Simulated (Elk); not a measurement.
# CsBr (Pm-3m): optical spectra by all-electron TDDFT kernels and BSE, part 2 of 2

Aim: the absorption spectrum of CsBr (Pm-3m) from independent particles, RPA, two TDDFT kernels and the Bethe-Salpeter equation.

Elk 11.2.3 (patched build); PBE with a scissors shift, linear response and BSE, all-electron APW+lo. Known limits of the many-body steps: not at the basis limit; coarse k mesh; bindings not settled in the k mesh.

So far. Step 8 (Adiabatic LDA kernel): ε(0) = 2.85, tallest peak 4.57 at 7.57 eV. Step 10 (BSE): ε(0) = 2.24, tallest peak 8.17 at 5.07 eV; lowest state 5.052 eV.

The database entry behind the starting cell differs from later determinations by our own check (0.1 to 0.3 % short, probably kX units), so it need not match the best structure at ambient conditions.

### Step 11. BSE, triplet (no exchange term)

Level of this step: Bethe-Salpeter equation on PBE with a scissors shift, all-electron APW+lo (Elk).

elk.in

```
tasks
  185
  186
  187

xctype
  20

rgkmax
  8.5

gmaxvr
  18.0

lmaxapw
  10

lmaxo
  8

nxlo
  2

lorbcnd
  .true.

autolinengy
  .true.

tshift
  .false.

ngridk
  2 2 2

vkloff
  0.05 0.15 0.25

nempty
  10

swidth
  0.00551

scissor
  0.05925

gmaxrf
  2.5

wplot
  302 100 0
  0.0 0.5567

optcomp
  1 1
  2 2
  3 3

nvbse
  3

ncbse
  3

hxbse
  .false.

sppath
  './'

avec
  8.0993661701 0.0000000000 0.0000000000
  0.0000000000 8.0993661701 0.0000000000
  0.0000000000 0.0000000000 8.0993661701

atoms
  2
  'Cs.in'
  1
  0.0000000000 0.0000000000 0.0000000000
  'Br.in'
  1
  0.5000000000 0.5000000000 0.5000000000
```

Launch:

```sh
OMP_NUM_THREADS=4 elk > log
```

Numbers of over 12 decimals in the logs are rounded to 6 here.

The program printed:

```text
┌─────────────────────────────────┐
│ Elk code version 11.2.3 started │
└─────────────────────────────────┘

Info(readinput): the functional depends on the density's gradient
 muffin-tin radial points multiplied by    2.00000
 (not where nrmtscf is given)

┌────────────────────┐
│ Current task : 185 │
└────────────────────┘

Info(writehmlbse): setting up BSE Hamiltonian matrix
Info(hmldbse): 1 of 8 k-points
Info(hmldbse): 2 of 8 k-points
[... further progress lines ...]

Info(writehmlbse): BSE Hamiltonian matrix written to HMLBSE.OUT

┌────────────────────┐
│ Current task : 186 │
└────────────────────┘
Info(writeevbse): diagonalising the BSE Hamiltonian matrix

Info(writeevbse):
 BSE eigenvectors and eigenvalues written to EVBSE.OUT
 BSE eigenvalues written to EIGVAL_BSE.OUT

┌────────────────────┐
│ Current task : 187 │
└────────────────────┘

Info(dielectric_bse):
 dielectric tensor written to EPSILON_BSE_ij.OUT
 for components
  i = 1, j = 1
  i = 2, j = 2
  i = 3, j = 3

┌──────────────────┐
│ Elk code stopped │
└──────────────────┘
```

Elapsed: 2.8 s, on 4 threads of Arm Neoverse V1, shared host; peak memory 0.18 GiB; 10 s of CPU time.

The lowest triplet lies at 4.894 eV; without spin-orbit coupling triplets are dark, so no spectrum is read.

### Step 12. BSE, no direct term

elk.in: that of step 11 with these lines changed.

```diff
@@ -65,3 +65,3 @@
 
-hxbse
+hdbse
   .false.
```

Launch:

```sh
OMP_NUM_THREADS=4 elk > log
```

The program printed:

```text
┌─────────────────────────────────┐
│ Elk code version 11.2.3 started │
└─────────────────────────────────┘

Info(readinput): the functional depends on the density's gradient
 muffin-tin radial points multiplied by    2.00000
 (not where nrmtscf is given)

┌────────────────────┐
│ Current task : 185 │
└────────────────────┘

Info(writehmlbse): setting up BSE Hamiltonian matrix
Info(hmlxbse): 1 of 8 k-points
Info(hmlxbse): 2 of 8 k-points
[... further progress lines ...]

Info(writehmlbse): BSE Hamiltonian matrix written to HMLBSE.OUT

┌────────────────────┐
│ Current task : 186 │
└────────────────────┘
Info(writeevbse): diagonalising the BSE Hamiltonian matrix

Info(writeevbse):
 BSE eigenvectors and eigenvalues written to EVBSE.OUT
 BSE eigenvalues written to EIGVAL_BSE.OUT

┌────────────────────┐
│ Current task : 187 │
└────────────────────┘

Info(dielectric_bse):
 dielectric tensor written to EPSILON_BSE_ij.OUT
 for components
  i = 1, j = 1
  i = 2, j = 2
  i = 3, j = 3

┌──────────────────┐
│ Elk code stopped │
└──────────────────┘
```

It took 2.2 s on 4 threads; peak memory 0.19 GiB; 7.8 s of CPU time.

ε(0) = 1.90, tallest peak 5.16 at 8.03 eV; lowest state 6.735 eV.

### Step 13. BSE, fewer transitions

elk.in: that of step 12 with these lines changed.

```diff
@@ -60,9 +60,6 @@
 nvbse
-  3
+  2
 
 ncbse
-  3
-
-hdbse
-  .false.
+  2
```

Launch:

```sh
OMP_NUM_THREADS=4 elk > log
```

The program printed:

```text
┌─────────────────────────────────┐
│ Elk code version 11.2.3 started │
└─────────────────────────────────┘

Info(readinput): the functional depends on the density's gradient
 muffin-tin radial points multiplied by    2.00000
 (not where nrmtscf is given)

┌────────────────────┐
│ Current task : 185 │
└────────────────────┘

Info(writehmlbse): setting up BSE Hamiltonian matrix
Info(hmlxbse): 1 of 8 k-points
Info(hmlxbse): 2 of 8 k-points
[... further progress lines ...]

Info(writehmlbse): BSE Hamiltonian matrix written to HMLBSE.OUT

┌────────────────────┐
│ Current task : 186 │
└────────────────────┘
Info(writeevbse): diagonalising the BSE Hamiltonian matrix

Info(writeevbse):
 BSE eigenvectors and eigenvalues written to EVBSE.OUT
 BSE eigenvalues written to EIGVAL_BSE.OUT

┌────────────────────┐
│ Current task : 187 │
└────────────────────┘

Info(dielectric_bse):
 dielectric tensor written to EPSILON_BSE_ij.OUT
 for components
  i = 1, j = 1
  i = 2, j = 2
  i = 3, j = 3

┌──────────────────┐
│ Elk code stopped │
└──────────────────┘
```

It took 2.8 s on 4 threads; peak memory 0.18 GiB.

ε(0) = 1.81, tallest peak 6.83 at 5.12 eV; lowest state 5.116 eV.

### Step 14. BSE, beyond Tamm-Dancoff

elk.in: that of step 13 with these lines changed.

```diff
@@ -60,6 +60,9 @@
 nvbse
-  2
+  3
 
 ncbse
-  2
+  3
+
+bsefull
+  .true.
```

Launch:

```sh
OMP_NUM_THREADS=4 elk > log
```

The program printed:

```text
┌─────────────────────────────────┐
│ Elk code version 11.2.3 started │
└─────────────────────────────────┘

Info(readinput): the functional depends on the density's gradient
 muffin-tin radial points multiplied by    2.00000
 (not where nrmtscf is given)

┌────────────────────┐
│ Current task : 185 │
└────────────────────┘

Info(writehmlbse): setting up BSE Hamiltonian matrix
Info(hmlxbse): 1 of 8 k-points
Info(hmlxbse): 2 of 8 k-points
[... further progress lines ...]

Info(writehmlbse): BSE Hamiltonian matrix written to HMLBSE.OUT

┌────────────────────┐
│ Current task : 186 │
└────────────────────┘
Info(writeevbse): diagonalising the BSE Hamiltonian matrix

Info(writeevbse):
 BSE eigenvectors and eigenvalues written to EVBSE.OUT
 BSE eigenvalues written to EIGVAL_BSE.OUT

┌────────────────────┐
│ Current task : 187 │
└────────────────────┘

Info(dielectric_bse):
 dielectric tensor written to EPSILON_BSE_ij.OUT
 for components
  i = 1, j = 1
  i = 2, j = 2
  i = 3, j = 3

┌──────────────────┐
│ Elk code stopped │
└──────────────────┘
```

The job ended after 3.7 s (4 threads; peak memory 0.19 GiB).

ε(0) = 2.24, tallest peak 8.21 at 5.07 eV; lowest state 5.051 eV.

### Step 15. BSE, another G cutoff than the screening file's

elk.in: that of step 14 with these lines changed.

```diff
@@ -48,3 +48,3 @@
 gmaxrf
-  2.5
+  3.5
 
@@ -64,5 +64,2 @@
   3
-
-bsefull
-  .true.
```

Launch:

```sh
OMP_NUM_THREADS=4 elk > log
```

The program printed:

```text
┌─────────────────────────────────┐
│ Elk code version 11.2.3 started │
└─────────────────────────────────┘

Info(readinput): the functional depends on the density's gradient
 muffin-tin radial points multiplied by    2.00000
 (not where nrmtscf is given)

┌────────────────────┐
│ Current task : 185 │
└────────────────────┘

Info(writehmlbse): setting up BSE Hamiltonian matrix
Info(hmlxbse): 1 of 8 k-points
Info(hmlxbse): 2 of 8 k-points
[... further progress lines ...]

Error(getcfgq): differing ng for q-point 1
 current : 389
 file    : 147
 in file EPSINV.OUT
```

Wall time 1.2 s (4 threads); peak memory 0.2 GiB.

The run stopped with an error after 1.2 s.

The program's words: Error(getcfgq): differing ng for q-point 1 in file EPSINV.OUT

The fault put into this input: another G cutoff than the screening file's.

### Step 16. The spectra together

All on the shifted 2×2×2 mesh, broadened by 0.15 eV. Times are wall times on 4 threads of Arm Neoverse V1, shared host, good to a factor of about two. BSE times leave out the screening step.

```
                          level  ε(0)  tallest peak (eV)  height  lowest state (eV)  binding (eV)   time
          independent particles  3.11               7.57    5.67                  -             -  1.6 s
          RPA with local fields  2.70               7.93    4.08                  -             -  2.3 s
               bootstrap kernel  3.15               6.57    8.95                  -             -  2.6 s
           adiabatic LDA kernel  2.85               7.57    4.57                  -             -    6 s
                            BSE  2.24               5.07    8.17              5.052         1.633  3.1 s
BSE, triplet (no exchange term)     -                  -       -              4.894         1.791  2.8 s
            BSE, no direct term  1.90               8.03    5.16              6.735        -0.050  2.2 s
         BSE, fewer transitions  1.81               5.12    6.83              5.116         1.569  2.8 s
       BSE, beyond Tamm-Dancoff  2.24               5.07    8.21              5.051         1.634  3.7 s
```

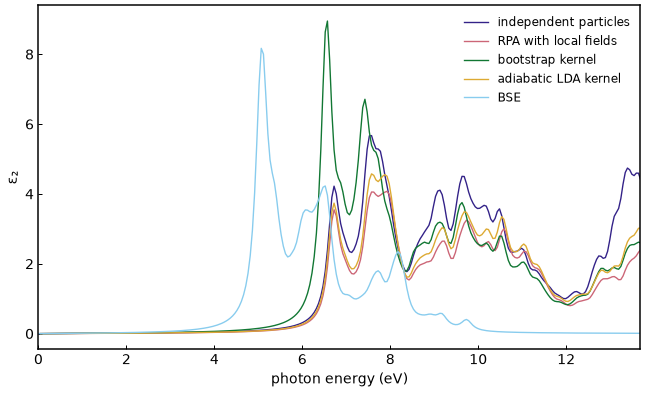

ε₂ at each level.

### Step 17. Outcome

| Property | Result |
| --- | --- |
| PBE gap | 4.53 eV |
| TB09 gap | 6.15 eV (loop not fully converged; the shift rests on it) |
| lowest exciton, BSE | 5.05 eV (not settled in the k mesh) |
| kernel nearest to BSE | bootstrap kernel |

In words: Judged by the weight under ε₂ up to 1 eV above the direct gap, bootstrap kernel comes nearest to BSE (88 % of it); the others hold 52 % (independent particles), 43 % (adiabatic LDA kernel) and 39 % (RPA with local fields). BSE puts the lowest exciton at 5.05 eV, 1.63 eV under the least direct gap on this mesh; one mesh cell's Coulomb term is 1.77 eV, so the binding is not shown settled. Local fields lower ε(0) from 3.11 to 2.70. BSE gives 2.24 from its narrow window of bands, against 1.90 without the direct term. The variant «triplet (no exchange term)» moves the lowest state by −0.158 eV. The variant «no direct term» moves the lowest state by +1.682 eV. The variant «fewer transitions» moves the lowest state by +0.064 eV. The variant «beyond Tamm-Dancoff» moves the lowest state by −0.002 eV. The mesh is coarse, so peak shapes are jagged and only trends between levels carry over. The shifted mesh breaks the symmetry, so axes that should agree can differ.

[Paths, hosts, dates, memory and timing lines, banners, echoed tables and standing remarks are left out of the program output.]

[Logs are printed without paths, hosts, clocks, repeated set-up lines and the standing remarks that a program may print on its own settings, such as how far it seeks lower states.]

[Runs of the session that timed out or met a known fault of the program may be left out.]

[Hosts, paths, dates, database ids (printed as entryN), source tags and the programs' standing remarks are cut or masked in the printed files.]
